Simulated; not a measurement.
Single-point calculation, with input and output: Rb₂LiMoF₆ (charge +0.25) (part 1 of 2)

The run: single-point calculation of Rb₂LiMoF₆ (Fm-3m, 10 atoms in the cell, total charge +0.25). Method and program: DFT PBE+U, scalar-relativistic, plane waves, PAW, Ueff = 4.38 eV on Mo d, spin-polarised.

The structure derives from a Materials Project entry. Figures and captions count atoms from 1; the log counts them from 0 in places.

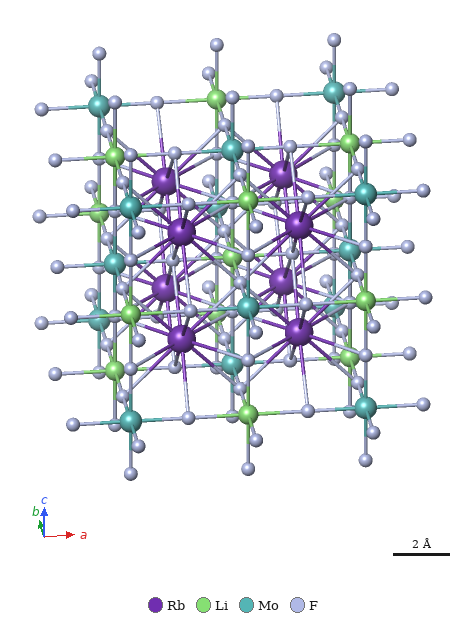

Figure 1. The structure (ball-and-stick view of the cell 4 times as large as that of the calculation, set on its symmetry axes, seen at an oblique angle; bonded neighbours outside the cell are drawn too).

## The input
```yaml
crystal:
  lattice:
    - [0.0, 4.2507563754, 4.2507563754]
    - [4.2507563754, 0.0, 4.2507563754]
    - [4.2507563754, 4.2507563754, 0.0]
  atoms:
    - { symbol: Rb, position: [0.75, 0.75, 0.75] }
    - { symbol: Rb, position: [0.25, 0.25, 0.25] }
    - { symbol: Li, position: [0.5, 0.5, 0.5] }
    - { symbol: Mo, position: [0.0, 0.0, 0.0], spin: 1.76 }
    - { symbol: F, position: [0.754443, 0.245557, 0.245557], spin: 0.03 }
    - { symbol: F, position: [0.245557, 0.245557, 0.754443], spin: 0.03 }
    - { symbol: F, position: [0.245557, 0.754443, 0.754443], spin: 0.03 }
    - { symbol: F, position: [0.245557, 0.754443, 0.245557], spin: 0.03 }
    - { symbol: F, position: [0.754443, 0.245557, 0.754443], spin: 0.03 }
    - { symbol: F, position: [0.754443, 0.754443, 0.245557], spin: 0.03 }
magnetization:
  spin_polarized: true
total_charge: 0.25
basis:
  ecutwfc: 420
  fft_grid_basis: typed
kpoints:
  mp_grid: { grid: [6, 6, 6] }
hamiltonian:
  xc: pbe
  hubbard: { sites: [{ species: Mo, l: d, u_eff: 4.38 }] }
  pseudopotentials: { kind: paw }
scf:
  occupations: { method: gaussian, width: 0.05 }
output:
  forces: true
  stress: true
  eigenvalues: true
  bader: true
  write_density: true
  volumetric_format: npy
  populations: true
```

Launched with:
```bash
dft run input.yaml --threads 2 --pin off --max-ram 4096MiB --backend cpu --events-out ev --progress --plain --runs-dir out
```

## What the program printed
```
Rb: projections on atomic orbitals take those of the free atom [Ar 3d10] 4s2 4p6 5s1, of charge +0.00 (hamiltonian.pseudopotentials.projection_atoms); the dataset's partial waves leave at most 2.5e-6 of an orbital's norm unspanned inside its sphere
Li: projections on atomic orbitals take those of the free atom 1s2 2s1, of charge +0.00 (hamiltonian.pseudopotentials.projection_atoms); the dataset's partial waves leave at most 8.9e-11 of an orbital's norm unspanned inside its sphere
Mo: projections on atomic orbitals take those of the free atom [Ar 3d10] 4s2 4p6 4d5 5s1, of charge +0.00 (hamiltonian.pseudopotentials.projection_atoms); the dataset's partial waves leave at most 6.0e-6 of an orbital's norm unspanned inside its sphere
F: projections on atomic orbitals take those of the free atom [He] 2s2 2p5, of charge +0.00 (hamiltonian.pseudopotentials.projection_atoms); the dataset's partial waves leave at most 1.6e-8 of an orbital's norm unspanned inside its sphere
Engine: dft, aarch64-unknown-linux-gnu
Pseudopotentials: kind: paw
Pseudopotential: Rb, paw, valence charge 9, recommended cutoff 420 eV (normal), Rb.paw
Pseudopotential: Li, paw, valence charge 3, recommended cutoff 420 eV (normal), Li.paw
Pseudopotential: Mo, paw, valence charge 14, recommended cutoff 420 eV (normal), Mo.paw
Pseudopotential: F, paw, valence charge 7, recommended cutoff 420 eV (normal), F.paw
Functional definition: PBE
  parameter kappa = 0.804
  parameter beta = 0.06672455060314922
  exchange = pbe_x(kappa = kappa, mu = beta*pi^2/3)
  correlation = pbe_c(beta = beta)
Crystal: 10 atoms, lattice volume = 153.613 Å³
Basis set: ecut = 420 eV, 2975 PW (Γ), exchange–correlation on 90×90×90 points (8 copies of the dense FFT grid, shifted against one another)
Bands: 50, of which v1, the nominal top of the filled ones, is band 38 counted from 1 (37 counted from 0)
Symmetry: 48 space group operations
Space group: Fm-3m (ITA 225), of the structure as read, at distance tolerance 5.4e-5 Å
Magnetic group: BNS 225.116 (UNI 1618), of the structure as read, at distance tolerance 5.4e-5 Å
k-points: 16 of 216
Non-local potential: Rb, projectors of the file, l = 0: 3, l = 1: 2, l = 2: 2
Non-local potential: Li, projectors of the file, l = 0: 3, l = 1: 2, l = 2: 1
Non-local potential: Mo, projectors of the file, l = 0: 3, l = 1: 2, l = 2: 2, l = 3: 1
Non-local potential: F, projectors of the file, l = 0: 2, l = 1: 2, l = 2: 1
PAW form: soft (Blöchl's): semilocal exchange-correlation on the pseudo side does not see the compensation charge
PAW one-centre angular grid: Rb, 110 points (default); XC on 64 Gauss nodes
PAW one-centre angular grid: Li, 110 points (default); XC on 64 Gauss nodes
PAW one-centre angular grid: Mo, 590 points (default); XC on 64 Gauss nodes
PAW one-centre angular grid: F, 110 points (default); XC on 64 Gauss nodes
Initial density: superposition of atomic densities (chi_scale 0.1, normalization cell, long waves kept (reshape's long-wave potential 0.01 eV rms))
Starting moments: Σ|m| = 1.94 μB on 7 of 10 sites
Initial wavefunctions: pseudopotential atomic-orbital guess
Functional: x = pbe(κ = 0.804, μ = 0.2195149727645171), c = pbe(β = 0.06672455060314922)
SCF iter   1: F=—  HF=-16557.477256 eV  |F-HF|=—  |Δ(HF+E_count)|=         —  Δρ=5.97e-2 (↑5.97e-2 ↓5.46e-2)  dr2=1.65e1  dr2_m=4.96e-1  M=2.750 μB ∫|m|=2.943 μB  β_m=0.30  ethr=3.10e-3  ⟨swp⟩=8.0  Hψ=6764  notcnv=0  defer=11
preconditioner: auto → Kerker (q_TF=auto, 2.430 Å⁻¹)  [metal: Δε(μ)=0.036 eV  Ē_g=13.932 eV  σ=0.050 eV  W_gap=0.35  n_scr=26 (ndim 8)  ℏωp=23.7 eV  f_vac=0.000  D(μ)=6.04/eV (n_scr^D=58)]
spin=Collinear: Kerker preconditioning applied to the charge; magnetization (m = ρ↑ − ρ↓) channel mixes plain (no charge-response kernel on spin).
SCF iter   2: F=—  HF=-16555.254736 eV  |F-HF|=—  |Δ(HF+E_count)|=    2.22e0  Δρ=2.95e-2 (↑2.95e-2 ↓2.64e-2)  dr2=5.26e0  dr2_m=2.76e-1  M=2.750 μB ∫|m|=2.905 μB  β_m=0.30  ethr=3.10e-3  ⟨swp⟩=2.8  Hψ=3287  notcnv=0  defer=157
SCF iter   3: F=—  HF=-16554.693654 eV  |F-HF|=—  |Δ(HF+E_count)|=   5.61e-1  Δρ=1.74e-2 (↑1.74e-2 ↓1.71e-2)  dr2=2.37e0  dr2_m=1.49e-1  M=2.750 μB ∫|m|=2.886 μB  β_m=0.30  ethr=3.10e-3  ⟨swp⟩=2.9  Hψ=2563  notcnv=0  defer=157
SCF iter   4: F=—  HF=-16553.986147 eV  |F-HF|=—  |Δ(HF+E_count)|=   7.08e-1  Δρ=1.16e-2 (↑9.42e-3 ↓1.16e-2)  dr2=3.46e-1  dr2_m=8.31e-2  M=2.750 μB ∫|m|=2.889 μB  β_m=0.30  ethr=3.09e-3  ⟨swp⟩=4.2  Hψ=3001  notcnv=0  defer=159
SCF iter   5: F=—  HF=-16554.154930 eV  |F-HF|=—  |Δ(HF+E_count)|=   1.69e-1  Δρ=8.72e-3 (↑7.14e-3 ↓8.72e-3)  dr2=2.00e-1  dr2_m=4.59e-2  M=2.750 μB ∫|m|=2.891 μB  β_m=0.30  ethr=4.51e-4  ⟨swp⟩=2.7  Hψ=2089  notcnv=0  defer=163
SCF iter   6: F=—  HF=-16554.223952 eV  |F-HF|=—  |Δ(HF+E_count)|=   6.90e-2  Δρ=5.80e-3 (↑5.80e-3 ↓4.93e-3)  dr2=4.19e-2  dr2_m=2.88e-2  M=2.750 μB ∫|m|=2.900 μB  β_m=0.30  ethr=2.60e-4  ⟨swp⟩=3.3  Hψ=3005  notcnv=0  defer=163
SCF iter   7: F=—  HF=-16554.272553 eV  |F-HF|=—  |Δ(HF+E_count)|=   4.86e-2  Δρ=3.60e-3 (↑3.53e-3 ↓3.60e-3)  dr2=9.09e-3  dr2_m=1.55e-2  M=2.750 μB ∫|m|=2.896 μB  β_m=0.30  ethr=5.46e-5  ⟨swp⟩=2.3  Hψ=2739  notcnv=0  defer=162
SCF iter   8: F=—  HF=-16554.306412 eV  |F-HF|=—  |Δ(HF+E_count)|=   3.39e-2  Δρ=2.66e-3 (↑2.51e-3 ↓2.66e-3)  dr2=3.35e-3  dr2_m=8.67e-3  M=2.750 μB ∫|m|=2.894 μB  β_m=0.30  ethr=1.18e-5  ⟨swp⟩=2.0  Hψ=2877  notcnv=0  defer=162
Mixer restart at iter 8: flushing history
spin-set hold released at iteration 8 (site moments contracting): the magnetisation degrees of freedom join the quasi-Newton model from the next iteration; the mixer history was flushed
SCF iter   9: F=—  HF=-16554.321785 eV  |F-HF|=—  |Δ(HF+E_count)|=   1.54e-2  Δρ=1.98e-3 (↑1.85e-3 ↓1.98e-3)  dr2=2.23e-3  dr2_m=4.79e-3  M=2.750 μB ∫|m|=2.894 μB  β_m=0.65  ethr=4.37e-6  ⟨swp⟩=2.0  Hψ=1812  notcnv=0  defer=162
SCF iter  10: F=—  HF=-16554.339971 eV  |F-HF|=—  |Δ(HF+E_count)|=   1.82e-2  Δρ=2.28e-4 (↑2.28e-4 ↓2.14e-4)  dr2=4.44e-4  dr2_m=2.50e-5  M=2.750 μB ∫|m|=2.893 μB  β_m=0.82  ethr=2.90e-6  ⟨swp⟩=2.0  Hψ=2825  notcnv=0  defer=162
SCF iter  11: F=—  HF=-16554.340011 eV  |F-HF|=—  |Δ(HF+E_count)|=   4.05e-5  Δρ=1.70e-4 (↑1.70e-4 ↓1.49e-4)  dr2=1.53e-4  dr2_m=4.86e-7  M=2.750 μB ∫|m|=2.893 μB  β_m=0.81  ethr=5.79e-7  ⟨swp⟩=2.0  Hψ=2003  notcnv=0  defer=162
SCF iter  12: F=—  HF=-16554.340007 eV  |F-HF|=—  |Δ(HF+E_count)|=   4.13e-6  Δρ=5.99e-5 (↑5.99e-5 ↓5.41e-5)  dr2=3.22e-5  dr2_m=9.93e-8  M=2.750 μB ∫|m|=2.892 μB  β_m=0.91  ethr=2.00e-7  ⟨swp⟩=2.0  Hψ=2250  notcnv=0  defer=162
SCF iter  13: F=—  HF=-16554.340010 eV  |F-HF|=—  |Δ(HF+E_count)|=   2.78e-6  Δρ=2.40e-5 (↑2.19e-5 ↓2.40e-5)  dr2=8.42e-6  dr2_m=5.03e-8  M=2.750 μB ∫|m|=2.893 μB  β_m=0.95  ethr=4.20e-8  ⟨swp⟩=2.2  Hψ=2175  notcnv=0  defer=162
SCF iter  14: F=—  HF=-16554.340009 eV  |F-HF|=—  |Δ(HF+E_count)|=   1.30e-6  Δρ=7.57e-6 (↑7.26e-6 ↓7.57e-6)  dr2=6.84e-7  dr2_m=1.50e-9  M=2.750 μB ∫|m|=2.893 μB  β_m=0.98  ethr=1.10e-8  ⟨swp⟩=2.0  Hψ=2166  notcnv=0  defer=162
iter 15 met the thresholds in force, and the SCF goes on: an eigenvalue changes by 0.75 meV, over its tolerance of 0.50 meV (output.eigenvalues, Limitations)
SCF iter  15: F=-16554.340008 eV  HF=-16554.340008 eV  |F-HF|=8.19e-9  |Δ(HF+E_count)|=   1.30e-7  Δρ=2.42e-6 (↑2.42e-6 ↓2.36e-6)  dr2=7.62e-8  dr2_m=3.56e-10  M=2.750 μB ∫|m|=2.893 μB  β_m=0.99  ethr=1.30e-10  ⟨swp⟩=12.5  Hψ=8811  notcnv=0
SCF iter  16: F=-16554.340008 eV  HF=-16554.340008 eV  |F-HF|=6.40e-10  |Δ(HF+E_count)|=   1.71e-8  Δρ=7.03e-7 (↑7.03e-7 ↓6.90e-7)  dr2=6.99e-9  dr2_m=3.16e-11  M=2.750 μB ∫|m|=2.893 μB  ethr=9.93e-11  ⟨swp⟩=2.0  Hψ=4827  notcnv=0
SCF 1 converged in 16 iterations: F = -16554.340008 eV  dr2 = 6.99e-9
  greatest PAW one-centre occupation: 1.000 electrons in one spin orbital (limit 2), on the Li atom at site 2 (counted from 0), in its partial waves of l = 0
Symmetry: 16 space group operations
k-points: 30 of 216
Initial density: read from a saved state, or passed on in memory by an earlier SCF of this step, an earlier step, the calling program or the single point that the run made first
Starting moments: Σ|m| = 1.94 μB on 7 of 10 sites; this step starts from the density that it was given
Initial wavefunctions: those read from a saved state, or passed on in memory by an earlier step or the calling program
iter 1 solved again at ethr=9.11e-12 eV; its pass at ethr=1.30e-6 eV (dr2=6.99e-9 eV) is discarded
SCF iter   1: F=—  HF=-16554.340008 eV  |F-HF|=—  |Δ(HF+E_count)|=         —  Δρ=7.04e-7 (↑7.04e-7 ↓6.91e-7)  dr2=6.99e-9  dr2_m=3.23e-11  M=2.750 μB ∫|m|=2.893 μB  ethr=9.11e-12  ⟨swp⟩=1.0  Hψ=12428  notcnv=0
preconditioner: auto → Kerker (q_TF=auto, 2.430 Å⁻¹)  [metal: Δε(μ)=0.026 eV  Ē_g=16.326 eV  σ=0.050 eV  W_gap=0.28  n_scr=26 (ndim 8)  ℏωp=24.5 eV  f_vac=0.042  D(μ)=7.12/eV (n_scr^D=58)]
spin=Collinear: Kerker preconditioning applied to the charge; magnetization (m = ρ↑ − ρ↓) channel mixes plain (no charge-response kernel on spin).
SCF iter   2: F=—  HF=-16554.358318 eV  |F-HF|=—  |Δ(HF+E_count)|=   1.83e-2  Δρ=1.00e-3 (↑7.74e-4 ↓1.00e-3)  dr2=2.79e-3  dr2_m=5.09e-5  M=2.750 μB ∫|m|=2.901 μB  ethr=1.30e-6  ⟨swp⟩=1.0  Hψ=11977  notcnv=0
SCF iter   3: F=—  HF=-16554.357498 eV  |F-HF|=—  |Δ(HF+E_count)|=   8.20e-4  Δρ=2.70e-4 (↑2.70e-4 ↓2.13e-4)  dr2=1.74e-4  dr2_m=7.96e-6  M=2.750 μB ∫|m|=2.900 μB  ethr=1.30e-6  ⟨swp⟩=1.0  Hψ=8427  notcnv=0
SCF iter   4: F=—  HF=-16554.357452 eV  |F-HF|=—  |Δ(HF+E_count)|=   4.63e-5  Δρ=2.37e-5 (↑2.37e-5 ↓1.72e-5)  dr2=1.96e-6  dr2_m=1.27e-7  M=2.750 μB ∫|m|=2.900 μB  ethr=2.58e-7  ⟨swp⟩=1.0  Hψ=6300  notcnv=0
SCF iter   5: F=-16554.357451 eV  HF=-16554.357451 eV  |F-HF|=7.15e-9  |Δ(HF+E_count)|=   5.56e-7  Δρ=3.15e-6 (↑3.15e-6 ↓1.84e-6)  dr2=1.17e-8  dr2_m=4.21e-9  M=2.750 μB ∫|m|=2.900 μB  ethr=1.30e-10  ⟨swp⟩=1.9  Hψ=8562  notcnv=0
SCF iter   6: F=-16554.357451 eV  HF=-16554.357451 eV  |F-HF|=7.18e-9  |Δ(HF+E_count)|=  1.20e-10  Δρ=3.14e-6 (↑3.14e-6 ↓1.85e-6)  dr2=1.17e-8  dr2_m=4.17e-9  M=2.750 μB ∫|m|=2.900 μB  ethr=1.52e-11  ⟨swp⟩=1.0  Hψ=10753  notcnv=0
SCF 2 converged in 6 iterations: F = -16554.357451 eV  dr2 = 1.17e-8
iter 1 solved again at ethr=1.53e-11 eV; its pass at ethr=3.10e-3 eV (dr2=1.18e-8 eV) is discarded
SCF iter   1: F=—  HF=-16554.357451 eV  |F-HF|=—  |Δ(HF+E_count)|=         —  Δρ=3.14e-6 (↑3.14e-6 ↓1.86e-6)  dr2=1.17e-8  dr2_m=4.16e-9  M=2.750 μB ∫|m|=2.900 μB  β_m=0.30  ethr=1.53e-11  ⟨swp⟩=1.9  Hψ=9494  notcnv=0
preconditioner: auto → Kerker (q_TF=auto, 2.430 Å⁻¹)  [metal: Δε(μ)=0.029 eV  Ē_g=16.284 eV  σ=0.050 eV  W_gap=0.32  n_scr=26 (ndim 8)  ℏωp=24.5 eV  f_vac=0.042  D(μ)=4.18/eV (n_scr^D=26)]
spin=Collinear: Kerker preconditioning applied to the charge; magnetization (m = ρ↑ − ρ↓) channel mixes plain (no charge-response kernel on spin).
SCF iter   2: F=-16554.357451 eV  HF=-16554.357451 eV  |F-HF|=2.20e-9  |Δ(HF+E_count)|=   1.61e-9  Δρ=2.04e-6 (↑2.04e-6 ↓1.44e-6)  dr2=4.53e-9  dr2_m=2.52e-9  M=2.750 μB ∫|m|=2.900 μB  ethr=1.53e-11  ⟨swp⟩=6.6  Hψ=8492  notcnv=0
SCF 3 converged in 2 iterations: F = -16554.357451 eV  dr2 = 4.53e-9
Symmetry: 4 space group operations
k-points: 68 of 216
iter 1 solved again at ethr=5.90e-12 eV; its pass at ethr=1.30e-6 eV (dr2=4.53e-9 eV) is discarded
SCF iter   1: F=—  HF=-16554.357451 eV  |F-HF|=—  |Δ(HF+E_count)|=         —  Δρ=2.04e-6 (↑2.04e-6 ↓1.44e-6)  dr2=4.52e-9  dr2_m=2.52e-9  M=2.750 μB ∫|m|=2.900 μB  ethr=5.90e-12  ⟨swp⟩=1.0  Hψ=28198  notcnv=0
spin=Collinear: Kerker preconditioning applied to the charge; magnetization (m = ρ↑ − ρ↓) channel mixes plain (no charge-response kernel on spin).
SCF iter   2: F=—  HF=-16554.357418 eV  |F-HF|=—  |Δ(HF+E_count)|=   3.32e-5  Δρ=6.82e-5 (↑6.82e-5 ↓5.85e-5)  dr2=1.24e-5  dr2_m=2.03e-7  M=2.750 μB ∫|m|=2.900 μB  ethr=1.30e-6  ⟨swp⟩=1.0  Hψ=19038  notcnv=0
SCF iter   3: F=—  HF=-16554.357448 eV  |F-HF|=—  |Δ(HF+E_count)|=   2.99e-5  Δρ=8.83e-6 (↑8.83e-6 ↓5.78e-6)  dr2=1.82e-7  dr2_m=3.00e-8  M=2.750 μB ∫|m|=2.900 μB  ethr=2.39e-8  ⟨swp⟩=1.0  Hψ=14145  notcnv=0
SCF iter   4: F=-16554.357451 eV  HF=-16554.357451 eV  |F-HF|=8.88e-10  |Δ(HF+E_count)|=   3.26e-6  Δρ=1.31e-6 (↑1.31e-6 ↓6.83e-7)  dr2=2.16e-9  dr2_m=5.78e-10  M=2.750 μB ∫|m|=2.900 μB  ethr=1.30e-10  ⟨swp⟩=1.0  Hψ=14144  notcnv=0
an SCF along what the orbitals of the run's state read of its open shells (or to have them read: on a GPU, or by another smearing), with 44 of the crystal's symmetry operations given up (68 k-points in place of 16), reached no lower state that the run goes on to. This is no proof of a minimum
Symmetry: 12 space group operations
k-points: 32 of 216
iter 1 solved again at ethr=3.47e-11 eV; its pass at ethr=1.30e-6 eV (dr2=2.66e-8 eV) is discarded
```

Run time: the run behind this (10 atoms in its input) took 9.2 min of wall time on 2 threads of Arm Neoverse N1, with a peak memory of 2.5 GiB. The host was shared with other jobs. The program was a development build.
